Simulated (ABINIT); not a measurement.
**Quasiparticle gap of SnSe2 (P-3m1) in ABINIT**

Wanted: ground state, empty states, screening and self-energy for SnSe2 (P-3m1).

Method: PBE and many-body steps on it, plane waves, in ABINIT 10.8.3.

**Experimental background.**

- Gap 1.21 ± 0.04 eV: quasiparticle gap from STS band edges on large flat area; scanning tunneling spectroscopy, log dI/dV edge fit; 77.6 K; bulk crystal (n-type SnSe2 region of partially converted crystal) (“Lateral heterostructures formed by thermally converting n-type SnSe2 to p-type SnSe”, 2018, arxiv:1804.01202).

- Gap 1 eV: indirect gap from optical absorption (approximate); optical absorption; bulk crystal (quoted in “Lateral heterostructures formed by thermally converting n-type SnSe2 to p-type SnSe”, 2018, arxiv:1804.01202).

- Gap 1.207 eV: direct band-edge excitonic transition; piezoreflectance; 300 K; bulk crystal (CVT-grown single crystal) (“Temperature Dependent Excitonic Transition Energy and Enhanced Electron-Phonon Coupling in Layered Ternary SnS2-xSex Semiconductors with Fully Tunable Stoichiometry”, 2021, pmc:8069899).

**1. The starting structure**

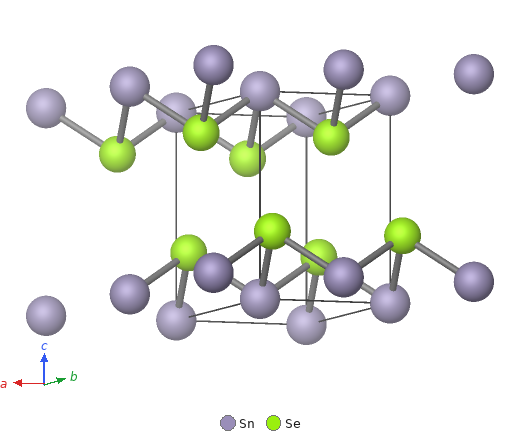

Start, viewed from a free direction; tin purple, selenium green. 2×2×1 cells are drawn. Bonds to atoms that aren't drawn are left out. Some periodic images of atoms are drawn too.

The cell and positions come from the Crystallography Open Database and are kept as given unless a step says otherwise.

**2. Ground state**

This step: ABINIT 10.8.3; DFT, PBE, plane waves, norm-conserving pseudopotentials.

The ground-state density comes first.

run.abi

```
acell 3*1.0 Angstrom
rprim 
  3.810999999987 0.000000000003 0.000000000000
  -1.905499999996 3.300422813810 0.000000000000
  0.000000000000 0.000000000000 6.136000000000
ntypat 2
znucl 50 34
natom 3
typat 1 2 2
xred 
  0.000000000000 0.000000000000 0.000000000000
  0.333333333333 0.666666666667 0.249000000000
  0.666666666667 0.333333333333 0.751000000000
pp_dirpath "pseudos"
pseudos "Sn.upf, Se.upf"
ecut 48
ngkpt 6 6 4
nshiftk 1
shiftk 0 0 0
kptopt 1
chksymbreak 0
nband 40
occopt 1
tolvrs 1e-10
nstep 60
prtwf 0
optforces 0
optstress 0
indata_prefix "in"
outdata_prefix "out"
tmpdata_prefix "tmp"
```

Command:

```sh
OMP_NUM_THREADS=1 mpirun -n 8 abinit run.abi > log
```

Numbers of over 12 decimals in the logs are rounded to 6 here.

The program printed:

```text
.Version 10.8.3 of ABINIT. v10.8.2 released Aug 2026.

 Symmetries : space group P-3 m 1 (#164); Bravais hP (primitive hexag.)
================================================================================
 Values of the parameters that define the memory need of the present run
     intxc =       0    ionmov =       0      iscf =       7    lmnmax =       6
     lnmax =       6     mgfft =      75  mpssoang =       3    mqgrid =    3617
     natom =       3  nloc_mem =       1    nspden =       1   nspinor =       1
    nsppol =       1      nsym =      12    n1xccc =    2501    ntypat =       2
    occopt =       1   xclevel =       2
-    mband =          40        mffmem =           1         mkmem =           3
       mpw =        8310          nfft =      172800          nkpt =          24
================================================================================
  Rough estimation (10% accuracy) of disk space for files :
================================================================================

--------------------------------------------------------------------------------
------------- Echo of variables that govern the present computation ------------
--------------------------------------------------------------------------------
 -outvars: echo values of preprocessed input variables --------
            acell      1.8897261259E+00  1.8897261259E+00  1.8897261259E+00 Bohr

      chksymbreak           0
             ecut      4.80000000E+01 Hartree
-          fftalg         312

              ixc     -101130
              kpt      0.00000000E+00  0.00000000E+00  0.00000000E+00
                       1.66666667E-01  0.00000000E+00  0.00000000E+00
                       3.33333333E-01  0.00000000E+00  0.00000000E+00
                       5.00000000E-01  0.00000000E+00  0.00000000E+00
                       1.66666667E-01  1.66666667E-01  0.00000000E+00
                       3.33333333E-01  1.66666667E-01  0.00000000E+00
                       3.33333333E-01  3.33333333E-01  0.00000000E+00
                       0.00000000E+00  0.00000000E+00  2.50000000E-01
                       1.66666667E-01  0.00000000E+00  2.50000000E-01
   [... 13 further rows ...]
                       3.33333333E-01  1.66666667E-01  5.00000000E-01
                       3.33333333E-01  3.33333333E-01  5.00000000E-01
         kptrlatt        6    0    0      0    6    0      0    0    4
          kptrlen      4.32104776E+01
P           mkmem           3
            natom           3
            nband          40
            ngfft          48      48      75
             nkpt          24
            nstep          60
             nsym          12
           ntypat           2
              occ      2.000000  2.000000  2.000000  2.000000  2.000000  2.000000
                       2.000000  2.000000  2.000000  2.000000  2.000000  2.000000
                       2.000000  2.000000  2.000000  2.000000  2.000000  2.000000
                       2.000000  2.000000  2.000000  2.000000  2.000000  2.000000
                       2.000000  2.000000  2.000000  2.000000  2.000000  2.000000
                       2.000000  2.000000  2.000000  2.000000  2.000000  0.000000
                       0.000000  0.000000  0.000000  0.000000
        optforces           0
        optstress           0
            prtwf           0
            rprim      3.8110000000E+00  3.0000000000E-12  0.0000000000E+00
[...]
spgroup         164

           tolvrs      1.00000000E-10

             xred      0.0000000000E+00  0.0000000000E+00  0.0000000000E+00
[...]
znucl       50.00000   34.00000

================================================================================

 chkinp: Checking input parameters for consistency.

================================================================================
== DATASET  1 ==================================================================
-   mpi_nproc: 8, omp_nthreads: 1 (-1 if OMP is not activated)

--- !DatasetInfo
iteration_state: {dtset: 1, }
dimensions: {natom: 3, nkpt: 24, mband: 40, nsppol: 1, nspinor: 1, nspden: 1, mpw: 8310, }
cutoff_energies: {ecut:  48.0, pawecutdg:  -1.0, }
electrons: {nelect:   7.00000000E+01, charge:   0.00000000E+00, occopt:   1.00000000E+00, tsmear:   1.00000000E-02, }

 Real(R)+Recip(G) space primitive vectors, cartesian coordinates (Bohr,Bohr^-1):
 R(1)=  7.2017463  0.0000000  0.0000000  G(1)=  0.1388552  0.0801681  0.0000000
 R(2)= -3.6008731  6.2368952  0.0000000  G(2)=  0.0000000  0.1603362  0.0000000
 R(3)=  0.0000000  0.0000000 11.5953595  G(3)=  0.0000000  0.0000000  0.0862414
 Unit cell volume ucvol=  5.2082339E+02 bohr^3
 Angles (23,13,12)=  9.00000000E+01  9.00000000E+01  1.20000000E+02 degrees

 getcut: wavevector=  0.0000  0.0000  0.0000  ngfft=  48  48  75
         ecut(hartree)=     48.000   => boxcut(ratio)=   2.04626

--- Pseudopotential description ------------------------------------------------
- Sn Generated using ONCVPSP code by D. R. Hamann
- 50.00000  22.00000  171031                  znucl, zion, pspdat
12 -101130 2 -1 1628                          pspcod,pspxc,lmax,lloc,mmax
     nproj     2     2     2
  pspatm : epsatm=   27.31087254
         --- l  ekb(1:nproj) -->
[...]
pspatm: atomic psp has been read  and splines computed

- Se Generated using ONCVPSP code by D. R. Hamann
- 34.00000  24.00000  171031                  znucl, zion, pspdat
12 -101130 2 -1 1214                          pspcod,pspxc,lmax,lloc,mmax
     nproj     2     2     2
  pspatm : epsatm=   25.39064422
         --- l  ekb(1:nproj) -->
[...]
pspatm: atomic psp has been read  and splines computed

   5.46645127E+03                                ecore*ucvol(ha*bohr**3)
--------------------------------------------------------------------------------

_setup2: Arith. and geom. avg. npw (full set) are    8271.965    8271.953

================================================================================

--- !BeginCycle
iteration_state: {dtset: 1, }
solver: {iscf: 7, nstep: 60, nline: 4, wfoptalg: 0, }
tolerances: {tolvrs: 1.00E-10, }

     iter   Etot(hartree)      deltaE(h)  residm     vres2
 ETOT  1  -894.16323327138    -8.942E+02 1.191E+00 2.258E+02
 ETOT  2  -898.11411757450    -3.951E+00 2.113E-02 1.369E+02
 ETOT  3  -898.12522907450    -1.111E-02 1.248E-02 3.899E+01
 ETOT  4  -898.12694945592    -1.720E-03 2.601E-02 1.056E+01
 ETOT  5  -898.12801655194    -1.067E-03 7.958E-04 6.610E-01
 ETOT  6  -898.12806439652    -4.784E-05 5.887E-05 1.458E-02
 ETOT  7  -898.12806559767    -1.201E-06 1.000E-04 4.229E-04
 ETOT  8  -898.12806563533    -3.766E-08 3.236E-05 7.305E-05
 ETOT  9  -898.12806564093    -5.601E-09 6.002E-05 1.368E-06
 ETOT 10  -898.12806564113    -1.916E-10 1.932E-05 4.205E-08
 ETOT 11  -898.12806564108     4.479E-11 3.580E-05 3.842E-09
 ETOT 12  -898.12806564104     4.184E-11 1.121E-05 7.379E-10
 ETOT 13  -898.12806564102     1.705E-11 2.092E-05 3.838E-11

 At SCF step   13       vres2   =  3.84E-11 < tolvrs=  1.00E-10 =>converged.

--- !ResultsGS
iteration_state: {dtset: 1, }
comment   : Summary of ground state results
lattice_vectors:
- [  7.2017463,   0.0000000,   0.0000000, ]
- [ -3.6008731,   6.2368952,   0.0000000, ]
- [  0.0000000,   0.0000000,  11.5953595, ]
lattice_lengths: [   7.20175,    7.20175,   11.59536, ]
lattice_angles: [ 90.000,  90.000, 120.000, ] # degrees, (23, 13, 12)
lattice_volume:   5.2082339E+02
convergence: {deltae:  1.705E-11, res2:  3.838E-11, residm:  2.092E-05, diffor:  0.000E+00, }
etotal    :  -8.98128066E+02
entropy   :   0.00000000E+00
fermie    :   2.07145501E-01
cartesian_stress_tensor: null
pressure_GPa: null
xred      :
- [  0.0000E+00,   0.0000E+00,   0.0000E+00, Sn]
- [  3.3333E-01,   6.6667E-01,   2.4900E-01, Se]
- [  6.6667E-01,   3.3333E-01,   7.5100E-01, Se]
cartesian_forces: null
force_length_stats: {min: null, max: null, mean: null, }

 Integrated electronic density in atomic spheres:
 ------------------------------------------------
 Atom  Sphere_radius  Integrated_density
[...]
2        2.00000         21.25035250
    3        2.00000         21.25035250
================================================================================

 ----iterations are completed or convergence reached----

 Mean square residual over all n,k,spin=   23.942E-09; max=  20.922E-06
 reduced coordinates (array xred) for    3 atoms
       0.000000000000      0.000000000000      0.000000000000
       0.333333333333      0.666666666667      0.249000000000
       0.666666666667      0.333333333333      0.751000000000
 rms dE/dt=  0.0000E+00; max dE/dt=  0.0000E+00; dE/dt below (all hartree)
    1       0.000000000000      0.000000000000      0.000000000000
    2       0.000000000000      0.000000000000      0.000000000000
    3       0.000000000000      0.000000000000      0.000000000000

 cartesian coordinates (angstrom) at end:
    1      0.000000     0.000000     0.000000
    2     -1.67e-12     2.200282     1.527864
    3      1.905500     1.100141     4.608136
 length scales=  1.889726125908  1.889726125908  1.889726125908 bohr
              =  1.000000000000  1.000000000000  1.000000000000 angstroms
 prteigrs : about to open file out_EIG
 Fermi (or HOMO) energy (hartree) =   0.20715   Average Vxc (hartree)=  -0.36803
 Eigenvalues (hartree) for nkpt=  24  k points:
 kpt#   1, nband= 40, wtk=  0.00694, kpt=  0.0000  0.0000  0.0000 (reduced coord)
  -7.40558   -7.40558   -5.18192   -5.18192   -5.18192   -5.18192   -5.18019   -5.18018
  -4.54362   -2.91858   -2.91858   -2.91848   -1.51382   -1.51382   -1.51381   -1.51381
  -1.51224   -1.51224   -1.51222   -1.51222   -1.51167   -1.51167   -0.57512   -0.57512
  -0.57379   -0.57323   -0.57323   -0.30713   -0.24185   -0.01565    0.18187    0.18187
   0.19291    0.19291    0.20715    0.24756    0.31615    0.37814    0.37814    0.50655
 prteigrs : prtvol=0 or 1, do not print more k-points.

--- !EnergyTerms
iteration_state     : {dtset: 1, }
comment             : Components of total free energy in Hartree
kinetic             :  3.69681859441627E+02
hartree             :  3.69199353145286E+02
xc                  : -8.47663690546012E+01
Ewald energy        : -3.93006523174324E+02
psp_core            :  1.04957867612685E+01
local_psp           : -9.90501329259942E+02
non_local_psp       : -1.79230843500336E+02
total_energy        : -8.98128065641022E+02
total_energy_eV     : -2.44393096925136E+04
band_energy         : -1.54133039098927E+02

== END DATASET(S) ==============================================================
================================================================================

 -outvars: echo values of variables after computation  --------
           etotal     -8.9812806564E+02
            nband          40
             nkpt          24
          spgroup         164
 [... the other variables as echoed above ...]

 Calculation completed.
```

Wall time 51 s (8 MPI ranks of Arm Neoverse V1, shared host); peak memory 0.88 GiB.

This step gave:

- total energy: -24439.3097 eV
- gap: 0.8191 eV
- k of the valence top: 0, 0, 0
- k of the conduction bottom: 0.5, 0, 0.25
- least direct gap: 1.100 eV

The gap is indirect, with the least direct gap 0.28 eV higher.

[end of part 1 of 3]

[Paths, hosts, dates, memory and timing lines, banners, echoed tables and standing remarks are left out of the program output.]

[Logs are printed without paths, hosts, clocks, repeated set-up lines and the standing remarks that a program may print on its own settings, such as how far it seeks lower states.]

[Runs of the session that timed out or met a known fault of the program may be left out.]

[Hosts, paths, dates, database ids (printed as entryN), source tags and the programs' standing remarks are cut or masked in the printed files.]

[G0W0 gaps are taken among the corrected bands and points alone; a level outside them can change the order at an edge.]

[Where the unnamed code stands beside ABINIT at settings called matched, ABINIT's density can come from a denser mesh and the files from another edition; pairs whose starting gaps differed by over 0.03 eV were left out, so agreement reads better than it is.]
